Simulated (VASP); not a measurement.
# TaMn: a series over U, part 2 of 4

Aim: follow the moments and the gap of TaMn as U grows. The cell is invented: it takes the structure of a Materials Project entry for VCr (space group 65 there), with all of its atoms replaced by other elements, volume scaled by an estimate. It may not be a known or stable phase.

VASP 6.6.1, plane waves and PAW; the level of theory is named at each step.

Still holding for the runs below: The magnetic state follows from one typed start and may not be the lowest. The k-mesh is coarse for a metal.

So far, largest spin moment in the PAW sphere (μB): step 2 (relax in the ferromagnetic state) 0.721.

## (3) Series over U, start order fm, U 0

This step: PBE, spin-polarised from a ferromagnetic start; plane waves and PAW (Ta, Mn); invented cell (VASP 6.6.1).

System of this step: TaMn. Symmetry: Cmmm, No. 65, orthorhombic system. The conventional cell has a = 3.161 Å, b = 4.594 Å, c = 4.006 Å, α = 90.00°, β = 90.00°, γ = 90.00°. Nearest to Ta lie 4 Mn at 2.55 Å and 4 Ta at 2.79 Å. Nearest to Mn lie 4 Ta at 2.55 Å and 4 Mn at 2.79 Å. it takes the structure of a Materials Project entry for VCr (space group 65 there), with all of its atoms replaced by other elements, volume scaled by an estimate. Farther neighbours are not listed.

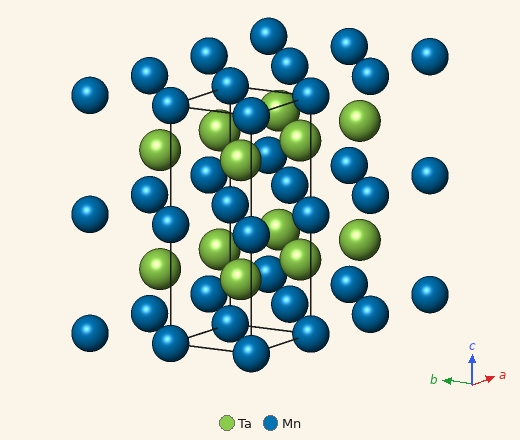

The cell of this step (tantalum green, manganese blue). 3×2×1 cells are drawn. Some periodic images of atoms are drawn too.

U penalises partly filled orbitals; repeating the run over U shows how far moments and gap depend on it.

INCAR

```
SYSTEM = TaMn
PREC = Accurate
ENCUT = 350
EDIFF = 1E-06
NELM = 150
ISMEAR = 1
SIGMA = 0.1
LREAL = .FALSE.
ALGO = Normal
GGA = PE
NBANDS = 20
ISPIN = 2
MAGMOM = 0 0 4 4
LMAXMIX = 4
LORBIT = 11
LWAVE = .FALSE.
LCHARG = .FALSE.
AMIX = 0.2
BMIX = 1E-04
AMIX_MAG = 0.8
BMIX_MAG = 1E-04
NEDOS = 1200
```

POSCAR

```
TaMn
1.0
    1.5803998169     -2.2971203963      0.0000000000
    1.5803998169      2.2971203963      0.0000000000
    0.0000000000      0.0000000000      8.0113817428
Ta Mn
2 2
Direct
    0.5000000000      0.5000000000      0.2500000000
    0.5000000000      0.5000000000      0.7500000000
    0.0000000000      0.0000000000      0.0000000000
    0.0000000000      0.0000000000      0.5000000000
```

KPOINTS

```
Automatic mesh
0
Gamma
7 7 2
0 0 0
```

Potentials, in the order of the species: Ta and Mn (PBE family, release 64).

Run with:

```console
$ mpirun -np 1 vasp_std
```

Output:

```text
[banner, memory and clock lines left out]
running    1 mpi-ranks, on    1 nodes
 distrk:  each k-point on    1 cores,    1 groups
 distr:  one band on    1 cores,    1 groups

 POSCAR found type information on POSCAR TaMn
 POSCAR found :  2 types and       4 ions
 LDA part: xc-table for (Slater+PW92), standard interpolation
 POSCAR, INCAR and KPOINTS ok, starting setup
 FFT: planning ... GRIDC
 FFT: planning ... GRID_SOFT
 FFT: planning ... GRID
 WAVECAR not read
 entering main loop
       N       E                     dE             d eps       ncg     rms          rms(c)
DAV:   1     0.118417627868E+03    0.11842E+03   -0.76893E+03  2608   0.924E+02
DAV:   2    -0.307862361442E+02   -0.14920E+03   -0.14103E+03  2568   0.255E+02
DAV:   3    -0.442985952028E+02   -0.13512E+02   -0.12346E+02  4136   0.746E+01
DAV:   4    -0.448592299600E+02   -0.56063E+00   -0.54614E+00  4140   0.163E+01
DAV:   5    -0.448665865408E+02   -0.73566E-02   -0.73040E-02  3788   0.169E+00    0.328E+01
DAV:   6    -0.469707380035E+02   -0.21042E+01   -0.50598E+01  4008   0.913E+01    0.255E+01
DAV:   7    -0.426446261876E+02    0.43261E+01   -0.42201E+01  4300   0.686E+01    0.197E+01
DAV:   8    -0.414079959361E+02    0.12366E+01   -0.60931E+00  3884   0.308E+01    0.477E+00
DAV:   9    -0.414778176719E+02   -0.69822E-01   -0.15361E-01  4096   0.313E+00    0.276E+00
DAV:  10    -0.414579789865E+02    0.19839E-01   -0.38777E-02  3796   0.149E+00    0.114E+00
DAV:  11    -0.414586580812E+02   -0.67909E-03   -0.72978E-03  3708   0.983E-01    0.606E-01
DAV:  12    -0.414593708429E+02   -0.71276E-03   -0.53776E-03  4156   0.653E-01    0.228E-01
DAV:  13    -0.414594841547E+02   -0.11331E-03   -0.10375E-03  4216   0.270E-01    0.124E-01
DAV:  14    -0.414595731445E+02   -0.88990E-04   -0.11093E-03  4200   0.301E-01    0.692E-02
DAV:  15    -0.414596221877E+02   -0.49043E-04   -0.18350E-04  4316   0.125E-01    0.494E-02
DAV:  16    -0.414596632068E+02   -0.41019E-04   -0.47118E-04  4344   0.217E-01    0.257E-02
DAV:  17    -0.414596647327E+02   -0.15260E-05   -0.32755E-05  3796   0.479E-02    0.911E-03
DAV:  18    -0.414596652656E+02   -0.53285E-06   -0.11302E-06  1612   0.128E-02
   1 F= -.41459665E+02 E0= -.41460008E+02  d E =0.102708E-02  mag=     0.7383
```

Elapsed: 68 s, on 1 MPI rank of AMD EPYC 7R43, shared host; peak memory 0.14 GiB.

From OUTCAR (step 3):

```text
  LATTYP: Found a base centered orthorhombic cell.
 ALAT       =     3.1607996338
 B/A-ratio  =     1.4535058608
 C/A-ratio  =     2.5346060083

The static configuration has the point symmetry D_2h.

 Found     32 irreducible k-points:

   k-points           NKPTS =     32   k-points in BZ     NKDIM =     32   number of bands    NBANDS=     20

   dimension x,y,z NGX =    18 NGY =   18 NGZ =   50
   dimension x,y,z NGXF=    36 NGYF=   36 NGZF=  100

   ENCUT  =  350.0 eV  25.72 Ry    5.07 a.u.   4.25  4.25 12.22*2*pi/ulx,y,z

   NELECT =      24.0000    total number of electrons

 E-fermi :   6.3512

 spin component 1
 k-point     1 :       0.0000    0.0000    0.0000
  band No.  band energies     occupation
    ...
     10       5.4921      1.00000
     11       5.8841      1.00000
     12       5.9500      1.00000
     13       6.1024      1.00122
     14       6.2082      1.03061
     15       6.5476     -0.00895
     16       6.9431     -0.00000
     17       7.1618     -0.00000
     18       9.0223      0.00000
     19       9.2553      0.00000
    ...

 k-point     2 :       0.1429   -0.0000    0.0000
  band No.  band energies     occupation
    ...
      9       4.9883      1.00000
     10       5.3061      1.00000
     11       5.3067      1.00000
     12       5.8408      1.00000
     13       5.9417      1.00000
     14       6.5236     -0.01752
     15       6.5679     -0.00450
     16       7.3479     -0.00000
     17       7.7563     -0.00000
     18       8.0913     -0.00000
    ...

 k-point     3 :       0.2857   -0.0000    0.0000
  band No.  band energies     occupation
    ...
      9       4.8719      1.00000
     10       5.0390      1.00000
     11       5.2855      1.00000
     12       5.3011      1.00000
     13       6.0737      1.00031
     14       6.4365     -0.00242
     15       6.4627     -0.03329
     16       7.0820     -0.00000
     17       8.3386     -0.00000
     18       9.5945      0.00000
    ...

 k-point     4 :       0.4286    0.0000    0.0000
  band No.  band energies     occupation
    ...
      8       4.6098      1.00000
      9       4.6962      1.00000
     10       4.8646      1.00000
     11       6.0399      1.00005
     12       6.0958      1.00091
     13       6.4798     -0.03493
     14       6.5863     -0.00220
     15       6.7930     -0.00000
     16       7.7002     -0.00000
     17       8.4685      0.00000
    ...

  Total        0.0938911     -0.2123344     -0.1380371      0.0000000      0.0000000      0.0000000
  in kB        2.5861085     -5.8484770     -3.8020534      0.0000000      0.0000000      0.0000000
  external PRESSURE =      -2.3548073 kB  Pullay stress =       0.0000000 kB

  energy-cutoff  :      350.00
  volume of cell :       58.17
      direct lattice vectors                 reciprocal lattice vectors
     1.580399817 -2.297120396  0.000000000     0.316375638 -0.217663820  0.000000000
     1.580399817  2.297120396  0.000000000     0.316375638  0.217663820  0.000000000
     0.000000000  0.000000000  8.011381743     0.000000000  0.000000000  0.124822413

 POSITION                                       TOTAL-FORCE (eV/Angst)
 -----------------------------------------------------------------------------------
      1.58040      0.00000      2.00285        -0.000000     -0.000000     -0.000000
      1.58040      0.00000      6.00854        -0.000000     -0.000000      0.000000
      0.00000      0.00000      0.00000        -0.000000      0.000000      0.000000
      0.00000      0.00000      4.00569         0.000000      0.000000     -0.000000
 -----------------------------------------------------------------------------------
    total drift:                                0.000000      0.000000      0.000000

  FREE ENERGIE OF THE ION-ELECTRON SYSTEM (eV)
  ---------------------------------------------------
  free  energy   TOTEN  =       -41.4596652656 eV

  energy  without entropy=      -41.4606923477  energy(sigma->0) =      -41.46000763

 total charge
# of ion       s       p       d       tot
------------------------------------------
    1        0.770   0.801   3.471   5.042
    2        0.770   0.801   3.471   5.042
    3        0.376   0.382   5.116   5.874
    4        0.376   0.382   5.116   5.874
--------------------------------------------------
tot          2.291   2.367  17.174  21.832

 magnetization (x)
# of ion       s       p       d       tot
------------------------------------------
    1       -0.008  -0.027  -0.162  -0.197
    2       -0.008  -0.027  -0.162  -0.197
    3        0.002  -0.007   0.553   0.548
    4        0.002  -0.007   0.553   0.548
--------------------------------------------------
tot         -0.013  -0.067   0.781   0.701

[... 1 part as in an earlier step ...]

[... 11 further parts left out ...]
```

Numbers from this step:

```yaml
electronic_cycles: 18
electrons: 24
free_energy_toten: -41.46 eV
energy_at_zero_smearing: -41.46 eV
fermi_energy: 6.351 eV
moment_of_the_cell_from_the_last_line_of_the_log: 0.74 μB
```

Spin moment in the PAW sphere by atom:

```
atom  spin moment in the PAW sphere (μB)
 Ta1                              -0.197
 Ta2                              -0.197
 Mn3                               0.548
 Mn4                               0.548
```

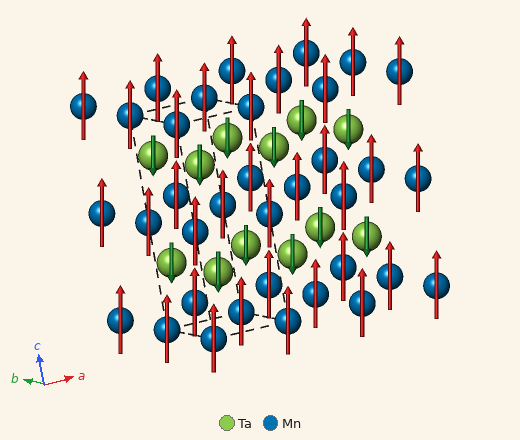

Spin moment in the PAW sphere as arrows, the longest 0.548 μB. Up and down stand for the sign. Arrows give size and sign along the axis of quantisation, drawn up and down the page. Each arrow also spans its atom, so small moments look longer than they are. The two directions have two colours. 3×2×1 cells are drawn. Some periodic images of atoms are drawn too.

Energy at zero smearing: -41.46001 eV.

## (4) Series over U, start order AFM, U 0

This step: PBE, spin-polarised from an antiferromagnetic start; plane waves and PAW (Ta, Mn); invented cell (VASP 6.6.1).

INCAR: that of step 3 with these lines changed.

```diff
@@ -10,5 +10,5 @@
 GGA = PE
-NBANDS = 20
+NBANDS = 28
 ISPIN = 2
-MAGMOM = 0 0 4 4
+MAGMOM = 0 0 4 -4
 LMAXMIX = 4
```

POSCAR is that of step 3.

KPOINTS is that of step 3.

Run with:

```console
$ mpirun -np 1 vasp_std
```

Output:

```text
[... set-up lines as in an earlier step ...]
 entering main loop
       N       E                     dE             d eps       ncg     rms          rms(c)
DAV:   1     0.104913014718E+03    0.10491E+03   -0.72879E+03  3712   0.645E+02
DAV:   2    -0.351643235976E+02   -0.14008E+03   -0.12587E+03  3724   0.178E+02
DAV:   3    -0.446467209889E+02   -0.94824E+01   -0.86644E+01  4820   0.545E+01
DAV:   4    -0.449708482768E+02   -0.32413E+00   -0.32207E+00  4800   0.103E+01
DAV:   5    -0.449812925059E+02   -0.10444E-01   -0.10442E-01  5032   0.161E+00    0.330E+01
DAV:   6    -0.470842204477E+02   -0.21029E+01   -0.37300E+01  5284   0.674E+01    0.255E+01
DAV:   7    -0.427102484957E+02    0.43740E+01   -0.34968E+01  5292   0.521E+01    0.194E+01
DAV:   8    -0.414646274001E+02    0.12456E+01   -0.47623E+00  5248   0.231E+01    0.506E+00
DAV:   9    -0.414684340517E+02   -0.38067E-02   -0.27974E-01  4740   0.307E+00    0.220E+00
DAV:  10    -0.414536692304E+02    0.14765E-01   -0.43849E-02  5336   0.126E+00    0.110E+00
DAV:  11    -0.414510748508E+02    0.25944E-02   -0.13841E-02  4748   0.137E+00    0.649E-01
DAV:  12    -0.414506699360E+02    0.40491E-03   -0.38077E-03  5588   0.467E-01    0.249E-01
DAV:  13    -0.414505138741E+02    0.15606E-03   -0.72933E-04  5092   0.147E-01    0.950E-02
DAV:  14    -0.414505149981E+02   -0.11240E-05   -0.17945E-04  5308   0.889E-02    0.418E-02
DAV:  15    -0.414505177414E+02   -0.27433E-05   -0.88143E-05  5540   0.754E-02    0.219E-02
DAV:  16    -0.414505212708E+02   -0.35294E-05   -0.14605E-05  4308   0.238E-02    0.149E-02
DAV:  17    -0.414505221753E+02   -0.90444E-06   -0.15033E-05  2904   0.279E-02    0.123E-02
DAV:  18    -0.414505240197E+02   -0.18444E-05   -0.17838E-05  4560   0.263E-02    0.671E-03
DAV:  19    -0.414505248447E+02   -0.82504E-06   -0.49155E-06  2744   0.138E-02
   1 F= -.41450525E+02 E0= -.41451004E+02  d E =0.143757E-02  mag=     0.0000
```

Elapsed: 94 s, on 1 MPI rank; peak memory 0.15 GiB.

OUTCAR, selected parts (step 4):

```text
The static configuration has the point symmetry D_2h.

 Found     32 irreducible k-points:

   k-points           NKPTS =     32   k-points in BZ     NKDIM =     32   number of bands    NBANDS=     28

   NELECT =      24.0000    total number of electrons

 E-fermi :   6.3156

 spin component 1
 k-point     1 :       0.0000    0.0000    0.0000
  band No.  band energies     occupation
    ...
      9       5.4498      1.00000
     10       5.5072      1.00000
     11       6.1680      1.02872
     12       6.2320      0.99857
     13       6.2512      0.93865
     14       6.5930     -0.00031
     15       6.7492     -0.00000
     16       6.8805     -0.00000
     17       7.4102     -0.00000
     18       9.0098      0.00000
    ...

 k-point     2 :       0.1429   -0.0000    0.0000
  band No.  band energies     occupation
    ...
      9       5.1197      1.00000
     10       5.4203      1.00000
     11       5.4862      1.00000
     12       6.1738      1.03110
     13       6.1856      1.03467
     14       6.6647     -0.00000
     15       6.8217     -0.00000
     16       7.5282     -0.00000
     17       7.7852     -0.00000
     18       8.1274     -0.00000
    ...

 k-point     3 :       0.2857   -0.0000    0.0000
  band No.  band energies     occupation
    ...
      9       5.0006      1.00000
     10       5.2070      1.00000
     11       5.2967      1.00000
     12       5.4970      1.00000
     13       6.2870      0.73101
     14       6.5868     -0.00043
     15       6.8558     -0.00000
     16       7.3067     -0.00000
     17       8.4346      0.00000
     18       9.6470      0.00000
    ...

 k-point     4 :       0.4286    0.0000    0.0000
  band No.  band energies     occupation
    ...
      8       4.6428      1.00000
      9       4.8961      1.00000
     10       4.9872      1.00000
     11       6.2694      0.84816
     12       6.2741      0.81953
     13       6.6142     -0.00010
     14       7.0237     -0.00000
     15       7.0501     -0.00000
     16       7.7141     -0.00000
     17       8.5789      0.00000
    ...

  Total       -0.4086654     -0.2917042     -0.0238507      0.0000000      0.0000000      0.0000000
  in kB      -11.2561608     -8.0346146     -0.6569374      0.0000000      0.0000000      0.0000000
  external PRESSURE =      -6.6492376 kB  Pullay stress =       0.0000000 kB

 POSITION                                       TOTAL-FORCE (eV/Angst)
 -----------------------------------------------------------------------------------
      1.58040      0.00000      2.00285         0.000000     -0.000000      0.000000
      1.58040      0.00000      6.00854         0.000000     -0.000000      0.000000
      0.00000      0.00000      0.00000        -0.000000      0.000000      0.000000
      0.00000      0.00000      4.00569         0.000000      0.000000     -0.000000
 -----------------------------------------------------------------------------------
    total drift:                                0.000000      0.000000      0.000000

  FREE ENERGIE OF THE ION-ELECTRON SYSTEM (eV)
  ---------------------------------------------------
  free  energy   TOTEN  =       -41.4505248447 eV

  energy  without entropy=      -41.4519624108  energy(sigma->0) =      -41.45100403

 total charge
# of ion       s       p       d       tot
------------------------------------------
    1        0.767   0.800   3.473   5.040
    2        0.767   0.800   3.473   5.040
    3        0.376   0.382   5.117   5.875
    4        0.376   0.382   5.117   5.875
--------------------------------------------------
tot          2.285   2.364  17.181  21.830

 magnetization (x)
# of ion       s       p       d       tot
------------------------------------------
    1        0.000   0.000   0.000   0.000
    2        0.000   0.000   0.000   0.000
    3        0.002  -0.002   0.403   0.403
    4       -0.002   0.002  -0.403  -0.403
--------------------------------------------------
tot          0.000   0.000   0.000   0.000

[... 7 parts as in an earlier step ...]

[... 4 further parts left out ...]
```

Numbers from this step:

* electronic cycles: 19
* free energy (TOTEN): -41.45 eV
* energy at zero smearing: -41.45 eV
* Fermi energy: 6.316 eV
* DOS at the Fermi level: 3.812 states/eV/cell

Spin moment in the PAW sphere by atom:

```
atom  spin moment in the PAW sphere (μB)
 Ta1                               0.000
 Ta2                               0.000
 Mn3                               0.403
 Mn4                              -0.403
```

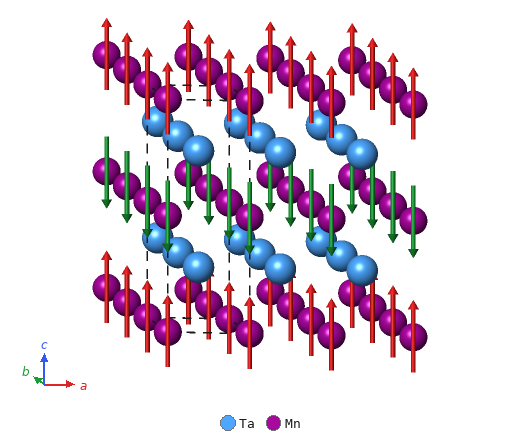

Spin moment in the PAW sphere as arrows, the longest 0.403 μB. Up and down stand for the sign. Arrows give size and sign along the axis of quantisation, drawn up and down the page. The two directions have two colours. 3×3×1 cells are drawn. Some periodic images of atoms are drawn too.

The density of states has structure finer than the step of the table below, so its rows give means over 1 eV, whole bins alone (the curve runs from -9.32 to 7.99 eV). Peaks (eV: height): total up = total down -2.0: 5.78, -1.6: 5.44, -1.3: 4.64, 0.7: 4.54; Ta s up = Ta s down -6.8: 0.360, -5.5: 0.679, -4.5: 0.776, -4.3: 0.431; Ta p up = Ta p down -2.0: 0.354, -1.6: 0.322, -1.1: 0.439, 7.5: 0.300; Ta d up = Ta d down -2.0: 1.95, 3.1: 1.58, 4.3: 2.55, 5.2: 1.78; Mn d up = Mn d down -2.0: 2.89, -1.6: 3.02, -1.3: 2.57, 0.7: 3.14.

The density of states by energy, zero at the Fermi level; means over each step; values in states/eV/cell:

```
energy (eV)  total up = total down  Ta s up = Ta s down  Ta p up = Ta p down  Ta d up = Ta d down  Mn d up = Mn d down
         -8                 0.0464               0.0257              0.00117               2.6e-4               9.1e-5
         -7                  0.193                0.104               0.0111              0.00336              0.00108
         -6                  0.290                0.137               0.0259               0.0217              0.00706
         -5                  0.501                0.153               0.0389                0.134               0.0510
         -4                   1.70                0.221                0.114                0.630                0.316
         -3                   1.78               0.0828                0.103                0.693                0.598
         -2                   3.42               0.0224                0.172                 1.11                 1.78
         -1                   3.09               0.0333                0.269                0.723                 1.70
          0                   2.21               0.0212                0.124                0.397                 1.46
          1                   2.14               0.0223               0.0887                0.500                 1.38
          2                   2.02               0.0190                0.128                0.800                0.927
          3                   1.67               0.0389               0.0674                0.996                0.453
          4                   1.71               0.0137               0.0488                 1.26                0.284
          5                  0.949               0.0191               0.0810                0.623                0.121
          6                  0.759               0.0251                0.111                0.431               0.0887
          7                  0.719               0.0238                0.121                0.304               0.0940
```

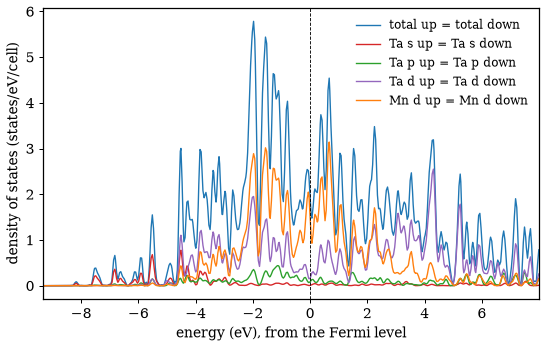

Density of states, plotted against energy.

Energy at zero smearing: -41.45100 eV.

(Continued in part 3 of 4.)

[Lines on the potential files, build, host, timing and source positions are cut from VASP's logs without a mark.]

[Logs are printed without paths, hosts, clocks, repeated set-up lines and the standing remarks that a program may print on its own settings, such as how far it seeks lower states.]

[Hosts, paths, dates, database ids (printed as entryN), source tags and the programs' standing remarks are cut or masked in the printed files.]

[Runs that stopped without an error message from VASP are left out.]

[In band tables of VASP the shares of atoms and orbitals are scaled to a sum of 1 inside the atoms' spheres.]
